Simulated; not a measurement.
# MoW: one candidate of a structure search, part 2 of 2

Aim: relax a trial structure of MoW and see where it ends.

DFT PBE, scalar-relativistic, plane waves, PAW.

**5. Final relaxation**

The end of the coarse run is made exact in the group found at a tolerance of 0.06 Å and reduced to its primitive cell.

input.yaml reads:

```yaml
crystal:
  lattice:
    - [2.8746225575, 0.0, 0.0]
    - [-1.4373112787, 2.4894961611, 0.0]
    - [0.0, 0.0, 4.5291309778]
  atoms:
    - { symbol: Mo, position: [0.3333333333, 0.6666666667, 0.0] }
    - { symbol: W, position: [0.6666666667, 0.3333333333, 0.5] }
basis:
  ecutwfc: 420
kpoints:
  mp_grid: { grid: [24, 24, 12] }
hamiltonian:
  xc: pbe
scf:
  occupations: { method: gaussian, width: 0.1 }
output:
  forces: true
  stress: true
  eigenvalues: true
  write_density: true
  write_potential: true
  elf: true
  volumetric_format: npy
relax:
  adjacent_minimum: "off"
  f_tol: 0.01
  max_steps: 80
  cell: { stress_tol: 0.05 }
```

Started as:

```console
$ dft run input.yaml --threads 1 --pin off --max-ram 2560MiB --backend cpu --events-out ev --progress --plain --runs-dir out
```

What it wrote:

```text
Warning: RAYON_NUM_THREADS=1 ignored (pool sized by the plan → 1); use --threads N
[... 9 set-up lines as earlier in the session ...]
Crystal: 2 atoms, lattice volume = 32.412 Å³
Basis set: ecut = 420 eV, 627 PW (Γ), exchange–correlation on 40×40×64 points (8 copies of the dense FFT grid, shifted against one another)
Bands: 18, of which v1, the nominal top of the filled ones, is band 14 counted from 1 (13 counted from 0)
[... 1 set-up line as earlier in the session ...]
Space group: P-6m2 (ITA 187), of the structure as read, at distance tolerance 3.2e-5 Å
k-points: 427 of 6912 (time reversal used)
[... 8 set-up lines as earlier in the session ...]
SCF iter   1: F=—  HF=-15339.787905 eV  |F-HF|=—  |Δ(HF+E_count)|=         —  Δρ=9.80e-3  dr2=4.31e-2  ethr=1.77e-3  ⟨swp⟩=5.0  Hψ=33207  notcnv=0
preconditioner: auto → none  [metal: Δε(μ)=0.003 eV  Ē_g=4.742 eV  σ=0.100 eV  W_gap=0.01  n_scr=8 (ndim 8)  ℏωp=22.6 eV  f_vac=0.000  D(μ)=2.77/eV (n_scr^D=34)  sad-step TF]
SCF iter   2: F=—  HF=-15339.782974 eV  |F-HF|=—  |Δ(HF+E_count)|=   4.93e-3  Δρ=6.59e-3  dr2=2.63e-2  ethr=1.54e-4  ⟨swp⟩=1.0  Hψ=11102  notcnv=0
SCF iter   3: F=—  HF=-15339.778408 eV  |F-HF|=—  |Δ(HF+E_count)|=   4.57e-3  Δρ=6.90e-4  dr2=2.66e-4  ethr=9.38e-5  ⟨swp⟩=2.1  Hψ=9679  notcnv=0
SCF iter   4: F=—  HF=-15339.778386 eV  |F-HF|=—  |Δ(HF+E_count)|=   2.17e-5  Δρ=2.55e-4  dr2=5.55e-5  ethr=9.50e-7  ⟨swp⟩=2.2  Hψ=10673  notcnv=0
SCF iter   5: F=—  HF=-15339.778377 eV  |F-HF|=—  |Δ(HF+E_count)|=   9.43e-6  Δρ=9.00e-5  dr2=6.19e-6  ethr=1.98e-7  ⟨swp⟩=1.0  Hψ=7707  notcnv=0  defer=1
SCF iter   6: F=—  HF=-15339.778377 eV  |F-HF|=—  |Δ(HF+E_count)|=   3.88e-7  Δρ=1.84e-5  dr2=2.45e-7  ethr=2.21e-8  ⟨swp⟩=1.4  Hψ=7908  notcnv=0  defer=2
SCF iter   7: F=-15339.778377 eV  HF=-15339.778377 eV  |F-HF|=1.29e-9  |Δ(HF+E_count)|=   3.51e-9  Δρ=2.40e-6  dr2=2.04e-9  ethr=3.57e-10  ⟨swp⟩=7.9  Hψ=42799  notcnv=0
SCF 1 converged in 7 iterations: F = -15339.778377 eV  dr2 = 2.04e-9
relax step   1: F+E_penalty+E_count = -15339.77837653 eV  Δ(F+E_penalty+E_count) = +0.000e0 eV  max|allowed force component| = 1.850e-17 eV/Å  Δτ_max = 0.0000 Å  P = -0.256 GPa  Ω = 32.412 Å³  (7 SCF iters, dr2 threshold 1.00e-7 eV, accepted)
Crystal: 2 atoms, lattice volume = 32.182 Å³
Basis set: ecut = 420 eV, 615 PW (Γ), exchange–correlation on 40×40×64 points (8 copies of the dense FFT grid, shifted against one another)
[... 2 set-up lines as earlier in the session ...]
iter 1 solved again at ethr=3.50e-5 eV; its pass at ethr=3.10e-3 eV (dr2=9.79e-3 eV) is discarded
SCF iter   1: F=—  HF=-15339.805621 eV  |F-HF|=—  |Δ(HF+E_count)|=         —  Δρ=6.93e-3  dr2=1.02e-2  ethr=3.50e-5  ⟨swp⟩=1.0  Hψ=43887  notcnv=0
preconditioner: auto → none  [metal: Δε(μ)=0.001 eV  Ē_g=4.807 eV  σ=0.100 eV  W_gap=0.00  n_scr=8 (ndim 8)  ℏωp=22.7 eV  f_vac=0.000  D(μ)=3.30/eV (n_scr^D=36)]
SCF iter   2: F=—  HF=-15339.802731 eV  |F-HF|=—  |Δ(HF+E_count)|=   2.89e-3  Δρ=2.51e-3  dr2=7.92e-4  ethr=3.50e-5  ⟨swp⟩=1.8  Hψ=8910  notcnv=0
SCF iter   3: F=—  HF=-15339.802638 eV  |F-HF|=—  |Δ(HF+E_count)|=   9.28e-5  Δρ=6.32e-4  dr2=4.01e-5  ethr=2.83e-6  ⟨swp⟩=1.1  Hψ=7817  notcnv=0
SCF iter   4: F=—  HF=-15339.802635 eV  |F-HF|=—  |Δ(HF+E_count)|=   3.35e-6  Δρ=4.49e-5  dr2=1.39e-6  ethr=1.43e-7  ⟨swp⟩=1.1  Hψ=7823  notcnv=0
iter 5 did not close the SCF: its close was put off for the readings that it lacked (scf_convergence_deferred on its scf_iter line)
SCF iter   5: F=-15339.802635 eV  HF=-15339.802635 eV  |F-HF|=3.46e-9  |Δ(HF+E_count)|=   1.77e-7  Δρ=1.55e-5  dr2=2.71e-8  ethr=4.98e-9  ⟨swp⟩=2.1  Hψ=10491  notcnv=0
SCF iter   6: F=-15339.802635 eV  HF=-15339.802635 eV  |F-HF|=1.64e-11  |Δ(HF+E_count)|=   2.50e-9  Δρ=1.92e-6  dr2=4.33e-10  ethr=9.69e-11  ⟨swp⟩=5.5  Hψ=43239  notcnv=0
the search or the solves at the SCF's close seem to have found levels that the self-consistency loop had missed (the run counts 1). By its estimate they hold under 1e-12 electrons; where the run keeps them, the occupations were computed again with them
SCF 2 converged in 6 iterations: F = -15339.802635 eV  dr2 = 4.33e-10
relax step   2: F+E_penalty+E_count = -15339.80263456 eV  Δ(F+E_penalty+E_count) = -2.426e-2 eV  max|allowed force component| = 2.544e-17 eV/Å  Δτ_max = 0.0000 Å  P = +2.029 GPa  Ω = 32.182 Å³  energy of the carried Pulay correction = +7.942e-5 eV  (6 SCF iters, dr2 threshold 2.00e-7 eV, accepted)
Crystal: 2 atoms, lattice volume = 32.818 Å³
Basis set: ecut = 420 eV, 665 PW (Γ), exchange–correlation on 40×40×64 points (8 copies of the dense FFT grid, shifted against one another)
iter 1 solved again at ethr=1.93e-4 eV; its pass at ethr=3.10e-3 eV (dr2=5.40e-2 eV) is discarded
SCF iter   1: F=—  HF=-15339.899847 eV  |F-HF|=—  |Δ(HF+E_count)|=         —  Δρ=1.35e-2  dr2=5.46e-2  ethr=1.93e-4  ⟨swp⟩=1.0  Hψ=48925  notcnv=0
preconditioner: auto → Kerker (q_TF=auto, 2.657 Å⁻¹)  [metal: Δε(μ)=0.001 eV  Ē_g=4.717 eV  σ=0.100 eV  W_gap=0.00  n_scr=10 (ndim 8)  ℏωp=22.5 eV  f_vac=0.000  D(μ)=2.75/eV (n_scr^D=34)]
SCF iter   2: F=—  HF=-15339.891368 eV  |F-HF|=—  |Δ(HF+E_count)|=   8.48e-3  Δρ=7.62e-3  dr2=1.79e-2  ethr=1.93e-4  ⟨swp⟩=1.0  Hψ=7687  notcnv=0
SCF iter   3: F=—  HF=-15339.887246 eV  |F-HF|=—  |Δ(HF+E_count)|=   4.12e-3  Δρ=8.18e-4  dr2=1.33e-4  ethr=6.38e-5  ⟨swp⟩=2.1  Hψ=9451  notcnv=0
SCF iter   4: F=—  HF=-15339.887261 eV  |F-HF|=—  |Δ(HF+E_count)|=   1.55e-5  Δρ=1.21e-4  dr2=1.98e-6  ethr=4.73e-7  ⟨swp⟩=2.4  Hψ=13408  notcnv=0
iter 5 did not close the SCF: its close was put off for the readings that it lacked (scf_convergence_deferred on its scf_iter line)
SCF iter   5: F=-15339.887261 eV  HF=-15339.887261 eV  |F-HF|=1.13e-8  |Δ(HF+E_count)|=   4.46e-7  Δρ=1.56e-5  dr2=3.57e-8  ethr=7.07e-9  ⟨swp⟩=1.7  Hψ=10089  notcnv=0
SCF iter   6: F=-15339.887261 eV  HF=-15339.887261 eV  |F-HF|=8.73e-11  |Δ(HF+E_count)|=   1.47e-8  Δρ=2.38e-6  dr2=9.30e-10  ethr=1.28e-10  ⟨swp⟩=5.6  Hψ=43764  notcnv=0
the search or the solves at the SCF's close seem to have found levels that the self-consistency loop had missed (the run counts 3). By its estimate they hold under 1e-12 electrons; where the run keeps them, the occupations were computed again with them
SCF 3 converged in 6 iterations: F = -15339.887261 eV  dr2 = 9.30e-10
relax step   3: F+E_penalty+E_count = -15339.88726144 eV  Δ(F+E_penalty+E_count) = -8.463e-2 eV  max|allowed force component| = 1.388e-17 eV/Å  Δτ_max = 0.0000 Å  P = -2.086 GPa  Ω = 32.818 Å³  energy of the carried Pulay correction = -1.115e-4 eV  (6 SCF iters, dr2 threshold 2.00e-7 eV, accepted)
[... 12 lines left out ...]
relax step   4: F+E_penalty+E_count = -15339.69773879 eV  Δ(F+E_penalty+E_count) = +1.895e-1 eV  max|allowed force component| = 2.313e-17 eV/Å  Δτ_max = 0.0000 Å  P = +19.211 GPa  Ω = 30.965 Å³  energy of the carried Pulay correction = +5.102e-4 eV  (6 SCF iters, dr2 threshold 2.00e-7 eV, rejected (line search))
[... 14 lines left out ...]
relax step   5: F+E_penalty+E_count = -15339.90371494 eV  Δ(F+E_penalty+E_count) = -1.645e-2 eV  max|allowed force component| = 3.701e-17 eV/Å  Δτ_max = 0.0000 Å  P = -3.047 GPa  Ω = 33.046 Å³  energy of the carried Pulay correction = -1.771e-4 eV  (8 SCF iters, accepted)
[... 12 lines left out ...]
relax step   6: F+E_penalty+E_count = -15339.90764003 eV  Δ(F+E_penalty+E_count) = -3.925e-3 eV  max|allowed force component| = 2.313e-17 eV/Å  Δτ_max = 0.0000 Å  P = -0.496 GPa  Ω = 32.725 Å³  energy of the carried Pulay correction = -7.561e-5 eV  (6 SCF iters, dr2 threshold 2.00e-7 eV, accepted)
[... 13 lines left out ...]
relax step   7: F+E_penalty+E_count = -15339.90775565 eV  Δ(F+E_penalty+E_count) = -1.156e-4 eV  max|allowed force component| = 1.070e-17 eV/Å  Δτ_max = 0.0000 Å  P = -0.016 GPa  Ω = 32.666 Å³  energy of the carried Pulay correction = -5.667e-5 eV  (6 SCF iters, dr2 threshold 2.00e-7 eV, accepted)
Basis set: ecut = 420 eV, 653 PW (Γ), exchange–correlation on 40×40×72 points (8 copies of the dense FFT grid, shifted against one another)
[... 1 set-up line as earlier in the session ...]
iter 1 solved again at ethr=3.56e-8 eV; its pass at ethr=3.10e-3 eV (dr2=9.97e-6 eV) is discarded
SCF iter   1: F=—  HF=-15339.908059 eV  |F-HF|=—  |Δ(HF+E_count)|=         —  Δρ=2.55e-4  dr2=1.66e-6  ethr=3.56e-8  ⟨swp⟩=3.4  Hψ=54054  notcnv=0
SCF iter   2: F=—  HF=-15339.908070 eV  |F-HF|=—  |Δ(HF+E_count)|=   1.07e-5  Δρ=1.32e-4  dr2=4.43e-7  ethr=5.92e-9  ⟨swp⟩=1.0  Hψ=7686  notcnv=0
SCF iter   3: F=—  HF=-15339.908074 eV  |F-HF|=—  |Δ(HF+E_count)|=   4.57e-6  Δρ=5.73e-6  dr2=2.64e-9  ethr=1.58e-9  ⟨swp⟩=3.0  Hψ=13980  notcnv=0
SCF iter   4: F=—  HF=-15339.908075 eV  |F-HF|=—  |Δ(HF+E_count)|=   1.84e-9  Δρ=4.58e-7  dr2=4.76e-11  ethr=9.43e-12  ⟨swp⟩=2.3  Hψ=11706  notcnv=0
iter 5 did not close the SCF: its close was put off for the readings that it lacked (scf_convergence_deferred on its scf_iter line)
SCF iter   5: F=-15339.908075 eV  HF=-15339.908075 eV  |F-HF|=3.64e-12  |Δ(HF+E_count)|=  2.36e-11  Δρ=1.34e-7  dr2=3.39e-12  ethr=1.00e-12  ⟨swp⟩=1.0  Hψ=7686  notcnv=0
iter 6 did not close the SCF: its close was put off for the readings that it lacked (scf_convergence_deferred on its scf_iter line)
SCF iter   6: F=-15339.908075 eV  HF=-15339.908075 eV  |F-HF|=0.00e0  |Δ(HF+E_count)|=  5.46e-12  Δρ=1.51e-8  dr2=6.63e-14  ethr=1.00e-12  ⟨swp⟩=1.0  Hψ=7686  notcnv=0
iter 7 did not close the SCF: its close was put off for the readings that it lacked (scf_convergence_deferred on its scf_iter line)
SCF iter   7: F=-15339.908075 eV  HF=-15339.908075 eV  |F-HF|=1.82e-12  |Δ(HF+E_count)|=    0.00e0  Δρ=2.53e-9  dr2=1.81e-15  ethr=1.00e-12  ⟨swp⟩=1.0  Hψ=7686  notcnv=0
iter 8 did not close the SCF: its close was put off for the readings that it lacked (scf_convergence_deferred on its scf_iter line)
SCF iter   8: F=-15339.908075 eV  HF=-15339.908075 eV  |F-HF|=1.82e-12  |Δ(HF+E_count)|=  1.82e-12  Δρ=6.50e-10  dr2=1.42e-16  ethr=1.00e-12  ⟨swp⟩=1.0  Hψ=7686  notcnv=0
SCF iter   9: F=-15339.908075 eV  HF=-15339.908075 eV  |F-HF|=5.46e-12  |Δ(HF+E_count)|=  3.64e-12  Δρ=1.53e-10  dr2=4.83e-18  ethr=1.00e-12  ⟨swp⟩=2.2  Hψ=19514  notcnv=0
SCF 8 converged in 9 iterations: F = -15339.908075 eV  dr2 = 4.83e-18
relax step   8: F+E_penalty+E_count = -15339.90807450 eV  Δ(F+E_penalty+E_count) = -3.188e-4 eV  max|allowed force component| = 1.388e-17 eV/Å  Δτ_max = 0.0000 Å  P = -0.003 GPa  Ω = 32.666 Å³  stress off target by 2.06e-2 GPa  SCF on the basis re-selected at this cell (its energy is not comparable with the rows above)  (9 SCF iters)
basis re-selected at this cell: Δ(F+E_penalty+E_count) = -3.188e-4 eV, ΔP = +0.013 GPa vs the last step (what re-selecting the basis moved, of the pressure what is left beyond the Pulay correction that the steps carried, after the strain that the cell walked since its last selection, with what the two solves' SCF thresholds leave and, on support functions, any second-order correction that the steps lacked; it is no measure of the basis error at this ecutwfc). The dense FFT grid was sized anew with the basis: this SCF ran on 20×20×36 points, the steps before it on 20×20×32, so part of this shift can come from that change (see relax.cell in the input reference). This SCF's stress stands 2.06e-2 GPa from its target on what of the cell is left free (relax.cell.stress_tol is 5.00e-2 GPa) and its largest allowed force component is 1.39e-17 eV/Å (relax.f_tol is 1.00e-2 eV/Å): within both
SCF converged after 9 iterations
Free energy (F): -15339.908075 eV
Harris-Foulkes:  -15339.908075 eV  (|F-HF|=5.46e-12)
Internal energy: -15339.896732 eV  (E = F + TS)
E sigma→0 (E₀):  -15339.902403 eV
Entropy (-TS):   -0.011343 eV (-5.671 meV/atom)
Fermi energy:    20.627217 eV
--- Per-component energies (eV) ---
  E_band       = -157.928359
  E_kinetic    = 889.609591
  E_local      = -1446.116716  (includes V_loc(G=0)·N_el)
  E_nonlocal   = 143.953028
  E_hartree    = 495.104031
  E_xc         = -449.618505
  E_vxc        = -466.748315  (∫ρ·V_xc dr)
  E_paw        = -11763.735745  (= ΣΔE_a)
  E_vpaw       = -268.833992  (= ΣTr[D̂ρ^β])
  E_aug_tail   = -0.000018  (compensation charges beyond the density's cutoff)
  E_ewald      = -3209.092399
  E_smearing   = -0.011343  (= −TS)
  E_closure    = 0.000000  (closes the sum)
  Σ components = -15339.908075   (vs F -15339.908075, Δ=0.00e0)
--- Forces (eV/Å), atoms counted from 1 ---
  atom   1  Mo     0.00000000    -0.00000000    -0.00000000
  atom   2  W     -0.00000000    -0.00000000     0.00000000
  max |Σ_I F_I| component: 1.39e-17 eV/Å
--- Stress (GPa, compression-positive) ---
       -0.014909      -0.000000       0.000000
       -0.000000      -0.014909       0.000000
        0.000000       0.000000       0.020580
  P = ⅓ Tr σ = -0.0031 GPa (-0.031 kbar)
--- Band table (eV; the first three rows and the last of 427) ---
  k-point 0: bands = ["-53.0125", "-40.1707", "-17.4200", "-16.6483", "-16.6483", "-14.2054", "-13.5603", "-13.5603", "12.4654", "15.5630", "18.9231", "20.0627", "20.0627", "20.6576", "20.6576", "20.7577", "22.2840", "22.2840"]
  k-point 1: bands = ["-53.0125", "-40.1707", "-17.4159", "-16.6483", "-16.6483", "-14.2114", "-13.5603", "-13.5603", "12.5228", "15.5654", "18.8967", "20.0535", "20.0535", "20.6021", "20.6317", "20.6317", "22.3412", "22.3412"]
  k-point 2: bands = ["-53.0125", "-40.1708", "-17.4046", "-16.6482", "-16.6482", "-14.2277", "-13.5605", "-13.5605", "12.6888", "15.5673", "18.8235", "20.0322", "20.0322", "20.1968", "20.5612", "20.5612", "22.5006", "22.5006"]
  k-point 426: bands = ["-52.8942", "-39.9535", "-17.4825", "-17.4641", "-17.1755", "-14.4083", "-14.3872", "-14.0495", "17.3099", "17.4991", "17.8948", "18.0324", "19.3493", "19.4471", "21.1123", "21.1361", "24.2421", "24.7170"]
--- Relaxed structure (7 steps of the walk, 6 accepted, 1 SCFs on fresh bases) ---
  F+E_penalty+E_count = -15339.90807450 eV   max|allowed force component| = 1.388e-17 eV/Å   (the final SCF, on the basis selected at the relaxed cell)
  cell:  # Å, volume = 32.6657 Å³
    - [2.7664052467163063, -2.7780799427087063e-11, 0.0]
    - [-1.3832026233340944, 2.395777220832769, 0.0]
    - [0.0, 0.0, 4.928664862859805]
  atoms:
    - { symbol: Mo, position: [0.3333333333333333, 0.6666666666666665, 0.0] }
    - { symbol: W, position: [0.6666666666666666, 0.33333333333333326, 0.49999999999999994] }
```

Wall time 8.8 min (1 thread of Intel Xeon at 2.50GHz (Skylake/Cascade Lake), shared host); peak memory 0.59 GiB.

Step by step:

```csv
step,energy from step 1 (eV/cell),largest force component (eV/Å),pressure (GPa),volume (Å³)
1,0.0000,0.0000,-0.26,32.41
2,-0.0243,0.0000,2.03,32.18
3,-0.1089,0.0000,-2.09,32.82
4,0.0806,0.0000,19.21,30.96
5,-0.1253,0.0000,-3.05,33.05
6,-0.1293,0.0000,-0.50,32.73
7,-0.1294,0.0000,-0.02,32.67
8,-0.1297,0.0000,0.00,32.67
```

Step 1 is the start. Step 8 repeats the geometry before it on a plane-wave basis chosen anew for that cell, so its energy need not be comparable with the rows above. Step 4 was tried and not accepted.

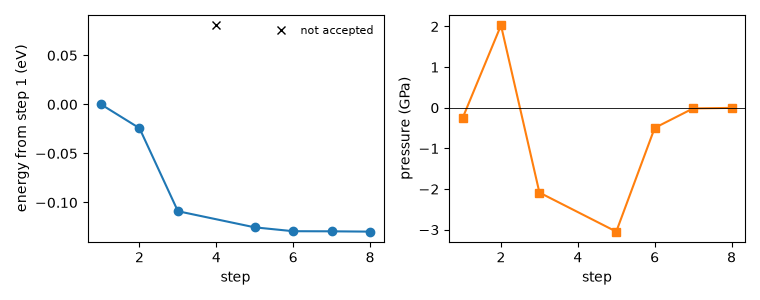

Energy and pressure along the relaxation.

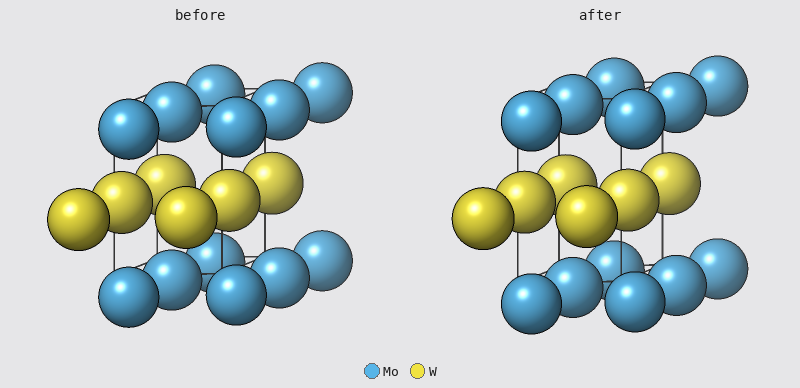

Before and after, at one scale.

|  | before | after | change |
| --- | --- | --- | --- |
| a (Å) | 2.875 | 2.766 | -3.8 % |
| b (Å) | 2.875 | 2.766 | -3.8 % |
| c (Å) | 4.529 | 4.929 | +8.8 % |
| volume (Å³/atom) | 16.21 | 16.33 | +0.8 % |
| shortest distance (Å) | 2.808 | 2.766 | -1.5 % |
| space group (0.01 Å) | P-6m2 | P-6m2 | same |

Forces and stress were held to the start's 12 operations: a distortion of lower symmetry was not tested.

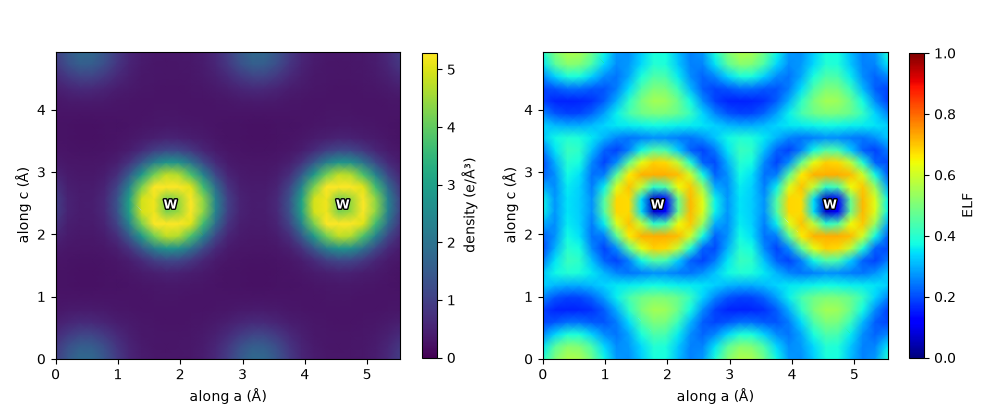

Density (left) and ELF (right) in a lattice plane of the grid's cell (edges 2.77 and 4.93 Å, at 0.333 of the third edge), which holds W. Only atoms in the plane are labelled. Both are smooth fields of the valence electrons: close to the nuclei they are not physical.

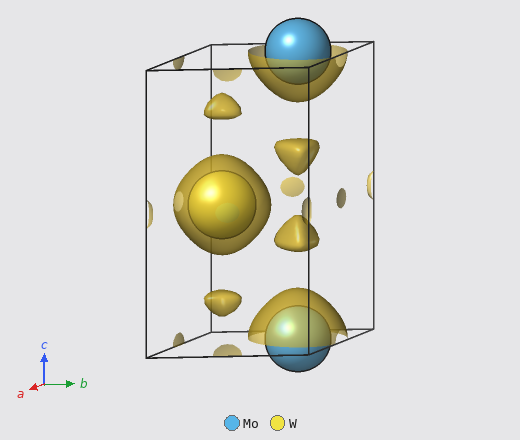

Surface of ELF = 0.50, drawn in one cell.

The highest ELF values outside the cores: 0.56 between the atoms, 1.6 Å from W.

**6. Changed: ecutwfc 25.7 Ry, mp_grid.shift [0.5, 0.5, 0.5], hubbard.sites [{species: Mo, l: d, u_eff: 1.0}], hubbard.double_counting fll**

input.yaml reads:

```yaml
crystal:
  lattice:
    - [2.7664052467, 0.0, 0.0]
    - [-1.3832026233, 2.3957772208, 0.0]
    - [0.0, 0.0, 4.9286648629]
  atoms:
    - { symbol: Mo, position: [0.3333333333, 0.6666666667, 0.0] }
    - { symbol: W, position: [0.6666666667, 0.3333333333, 0.5] }
basis:
  ecutwfc: "25.7 Ry"
kpoints:
  mp_grid: { grid: [24, 24, 12], shift: [0.5, 0.5, 0.5] }
hamiltonian:
  xc: pbe
  hubbard: { sites: [{ species: Mo, l: d, u_eff: 1.0 }], double_counting: fll }
scf:
  occupations: { method: gaussian, width: 0.1 }
output:
  forces: true
  eigenvalues: true
  stress: true
```

Started as:

```console
$ dft run input.yaml --threads 1 --pin off --max-ram 2560MiB --backend cpu --events-out ev --progress --plain --runs-dir out
```

What it wrote (excerpt; [...] marks lines left out):

```text
Warning: basis.ecutwfc = 349.6663132609458 eV is below the records' recommended 420 eV, and the density's cutoff is lower with it unless basis.ecutrho_ratio is high enough to keep the records' density cutoff: compare with a run at a higher cutoff
Warning: crystal.symmetry: narrowed to the stabiliser of the k-point mesh — unitary ops 12 → 4; excluded 8 operations that carry a point of the 24×24×12 mesh (shift [0.5, 0.5, 0.5]) off the mesh (the run samples exactly the mesh kpoints.mp_grid names, as under crystal.symmetry.detect: [...]
Warning: RAYON_NUM_THREADS=1 ignored (pool sized by the plan → 1); use --threads N
[...]
Free energy (F): -15338.669613 eV
[...]
E sigma→0 (E₀):  -15338.664144 eV
Entropy (-TS):   -0.010938 eV (-5.469 meV/atom)
Fermi energy:    20.622426 eV
[...]
--- Forces (eV/Å), atoms counted from 1 ---
  atom   1  Mo     0.00736780    -0.00425380    -0.00000000
  atom   2  W     -0.00736787     0.00425384     0.00000000
[...]
--- Stress (GPa, compression-positive) ---
       -0.345538       0.118045      -0.000000
        0.118045      -0.209231      -0.000000
       -0.000000      -0.000000       0.634951
  P = ⅓ Tr σ = 0.0267 GPa (0.267 kbar)
--- Band table (eV; the first three rows and the last of 936) ---
  k-point 0: bands = ["-53.0224", "-40.1530", "-17.4271", "-16.6743", "-16.6616", "-14.1959", "-13.5578", "-13.5442", "12.5293", "15.5848", "18.8775", "19.9978", "20.0796", "20.5527", "20.6351", "20.6853", "22.2557", "22.2924"]
[...]
Occupation matrices written to <dir>
```

Run time: 3.1 min. Hardware: 1 thread of Intel Xeon at 2.50GHz (Skylake/Cascade Lake), shared host; peak memory 0.87 GiB.

| run | ending | energy change | pressure (GPa) | gap (eV) | force (eV/Å) | cycles | time |
| --- | --- | --- | --- | --- | --- | --- | --- |
| step 5 | converged | 0 | 0.0 | 0.00 | 0.00 | - | 8.8 min |
| variant | converged | +619.2 meV/atom (Hubbard term changed: no physical gain or loss) | 0.0 | 0.00 | 0.01 | 8 | 3.1 min |

Changing the cutoff, k-point mesh, Hubbard U and double counting of the Hubbard term moves the energy by +619.2 meV/atom. The U term adds an energy of its own, so the shift says nothing about which run is better. The log warns that the cutoff is under what these potentials recommend, so the shift holds truncation error.

**7. Results**

The summary covers parts 1 to 2. Changes of volume or cell count from the first structure of part 1.

| quantity | value |
| --- | --- |
| symmetry at the end (tolerance 0.05 Å) | space group P-6m2 (No. 187) |
| conventional cell | a = 2.766 Å, b = 2.766 Å, c = 4.929 Å, α = 90.00°, β = 90.00°, γ = 120.00° |
| volume | 16.33 Å³/atom |
| energy over the elements | +0.47 eV/atom |
| gap on the mesh | none (metal) |

The space group P-6m2 (No. 187) is kept, and the volume per atom grows by 14.3 % from the first guess. The formation energy is positive, so the separate elements lie lower. No finished test with a distortion of lower symmetry is shown, so the end may be a saddle point. Spin-orbit coupling is left out for W. Other magnetic orders were not searched.
